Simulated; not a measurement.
# Geometry relaxation, with input and output: H$_{2}$O

- system: H$_{2}$O
- method: RKS PBE0-D4/def2-TZVP

Figures and captions count atoms from 1; the log counts them from 0 in places.

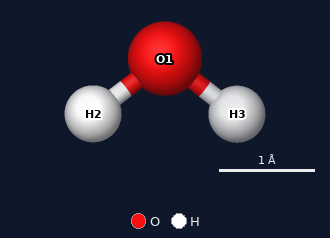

Fig. 1: The structure as given in the input (ball-and-stick view, seen at an oblique angle; atoms are numbered from 1 in the order of the input). Bond lengths as drawn: H–O 0.96 Å.

The input:
```yaml
crystal:
  periodic: [false, false, false]
  atoms:
    - {symbol: O, position_ang: [1.273245, -0.943400, 0.500519]}
    - {symbol: H, position_ang: [1.123588, -1.792652, 0.076006]}
    - {symbol: H, position_ang: [2.031422, -0.565908, 0.045987]}
basis:
  gaussian: {orbitals: def2-TZVP}
hamiltonian: {xc: pbe0, dispersion: d4}
relax: {f_tol: 0.005, max_steps: 200}
```

Command:
```bash
dft run in.yaml --threads 4 --pin off --events-out ev --progress --plain --max-ram 9574MiB
```

Log:
```
Functional definition: PBE0
  name "PBE0"
  cite "Adamo & Barone, J. Chem. Phys. 110, 6158 (1999) doi:10.1063/1.478522"
  cite "Perdew, Burke & Ernzerhof, Phys. Rev. Lett. 77, 3865 (1996) doi:10.1103/PhysRevLett.77.3865"
  parent pbe
  parameter a = 0.25
  parameter kappa = 0.804
  parameter beta = 0.06672455060314922
  exchange = (1 - a)*pbe_x(kappa = kappa, mu = beta*pi^2/3) + a*exact_x
  correlation = pbe_c(beta = beta)
239 factors; their error is unknown
mean field evaluation 1: about -2074.4236 eV, gradient 5.0e1 eV
mean field evaluation 2: about -2069.6085 eV, gradient 7.2e1 eV
mean field evaluation 4: about -2078.3293 eV, gradient 1.6e-1 eV
mean field evaluation 8: about -2078.3329 eV, gradient 2.6e-1 eV
mean field -2078.33292623 eV, -76.3773262942 hartree, gradient 1.2e-5 eV, S^2 0.000000; 0 other end points of the search recorded, 0 dependent functions left out
the calculation of the forces begins
reference -2078.33294027 eV, -76.3773268101 hartree; 5, 5 occupied and 38, 38 virtual orbitals, 239 factors
relax step   1: F+E_penalty+E_count = -2078.33718651 eV  Δ(F+E_penalty+E_count) = +0.000e0 eV  max|allowed force component| = 7.704e-2 eV/Å  Δτ_max = 0.0000 Å  (23 SCF iters, accepted)
these checks for a lower state are left out or cut short: starts, cluster_reference, orbital_swaps, neighbouring_geometries, increment
239 factors; their error is unknown
mean field evaluation 16: about -2078.3294 eV, gradient 2.9e-1 eV
mean field -2078.33306948 eV, -76.3773315586 hartree, gradient 1.2e-5 eV, S^2 0.000000; 0 other end points of the search recorded, 0 dependent functions left out
the calculation of the forces begins
reference -2078.33308349 eV, -76.3773320735 hartree; 5, 5 occupied and 38, 38 virtual orbitals, 239 factors
relax step   2: F+E_penalty+E_count = -2078.33732626 eV  Δ(F+E_penalty+E_count) = -1.398e-4 eV  max|allowed force component| = 1.616e-2 eV/Å  Δτ_max = 0.0013 Å  (27 SCF iters, accepted)
these checks for a lower state are left out or cut short: starts, cluster_reference, orbital_swaps, neighbouring_geometries, increment
239 factors; their error is unknown
mean field -2078.33307679 eV, -76.3773318273 hartree, gradient 1.2e-5 eV, S^2 0.000000; 0 other end points of the search recorded, 0 dependent functions left out
the calculation of the forces begins
reference -2078.33309080 eV, -76.3773323420 hartree; 5, 5 occupied and 38, 38 virtual orbitals, 239 factors
relax step   3: F+E_penalty+E_count = -2078.33733263 eV  Δ(F+E_penalty+E_count) = -6.371e-6 eV  max|allowed force component| = 1.960e-4 eV/Å  Δτ_max = 0.0003 Å  (28 SCF iters, accepted)
239 factors; their error is unknown
mean field evaluation 32: about -2078.3295 eV, gradient 2.5e-1 eV
```

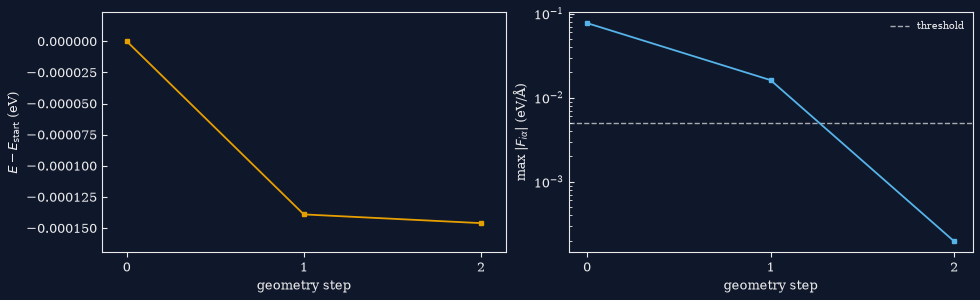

Fig. 2: Progress of the relaxation, step by step (the first geometry is step 0 here and step 1 in the log). Over 2 geometry steps the energy falls by next to nothing (0.0 eV). The largest force component goes from 0.077 to 0.0002 eV/Å. No atom moves by more than 0.005 Å after the best rigid fit.

```
mean field -2078.33307679 eV, -76.3773318273 hartree, gradient 1.2e-5 eV, S^2 0.000000; 1 other end points of the search recorded, 0 dependent functions left out
the calculation of the forces begins
reference -2078.33309080 eV, -76.3773323420 hartree; 5, 5 occupied and 38, 38 virtual orbitals, 239 factors
Total energy: -2078.33734663 eV, -76.3774887412 hartree
Atom 0 at     1.273422    -0.943515     0.500278 Å, force     0.000134    -0.000107    -0.000196 eV/Å
Atom 1 at     1.124490    -1.791263     0.076089 Å, force    -0.000126    -0.000025     0.000101 eV/Å
Atom 2 at     2.030343    -0.567182     0.046145 Å, force    -0.000008     0.000133     0.000095 eV/Å
Dipole moment:     0.224181    -0.173822    -0.323859 e Å
```

Trajectory as extended XYZ (Å, eV, eV/Å), 3 frames, from step=1 to step=3:
```
3
Properties=species:S:1:pos:R:3:forces:R:3 step=1 energy=-2078.33719
O     1.2732   -0.9434    0.5005    0.0469  -0.0337  -0.0660
H     1.1236   -1.7927    0.0760    0.0218   0.0770   0.0309
H     2.0314   -0.5659    0.0460   -0.0686  -0.0433   0.0351
3
Properties=species:S:1:pos:R:3:forces:R:3 step=2 energy=-2078.33733
O     1.2734   -0.9435    0.5003    0.0101  -0.0072  -0.0142
H     1.1243   -1.7915    0.0761    0.0044   0.0162   0.0067
H     2.0306   -0.5669    0.0461   -0.0145  -0.0089   0.0075
3
Properties=species:S:1:pos:R:3:forces:R:3 step=3 energy=-2078.33733
O     1.2734   -0.9435    0.5003    0.0001  -0.0001  -0.0002
H     1.1245   -1.7913    0.0761   -0.0001   0.0000   0.0001
H     2.0303   -0.5672    0.0461    0.0000   0.0001   0.0001
```

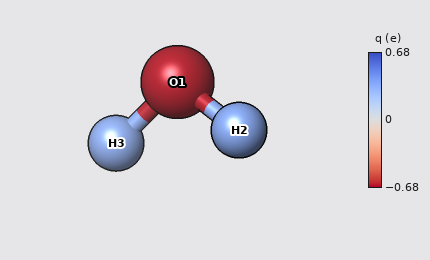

Fig. 3: Mulliken charges, as the colour of each atom (ball-and-stick view, seen at a tilt; atoms are numbered from 1 in the order of the input; Mulliken charges depend strongly on the basis). By element: O −0.65 and H +0.32 e.

Key numbers:

| quantity | value |
| --- | --- |
| outcome | converged |
| total energy | −2078.3373 eV |
| mean-field energy | −2078.3331 eV |
| dispersion energy | −0.0043 eV |
| SCF solution under orbital rotations | stable |
| largest force (length of the vector) at the end | under 0.001 eV/Å |
| dipole moment | 2.07 D |
| hardware | 4 threads of Arm Neoverse V2, 23 GiB of memory available, shared host |
| peak memory | 0.4 GiB |

Timing: the PBE0-D4/def2-TZVP relaxation behind this (3 atoms in its input) needed 0.5 s (wall time) on 4 threads of Arm Neoverse V2. The machine was shared with other jobs. The program was a development build.
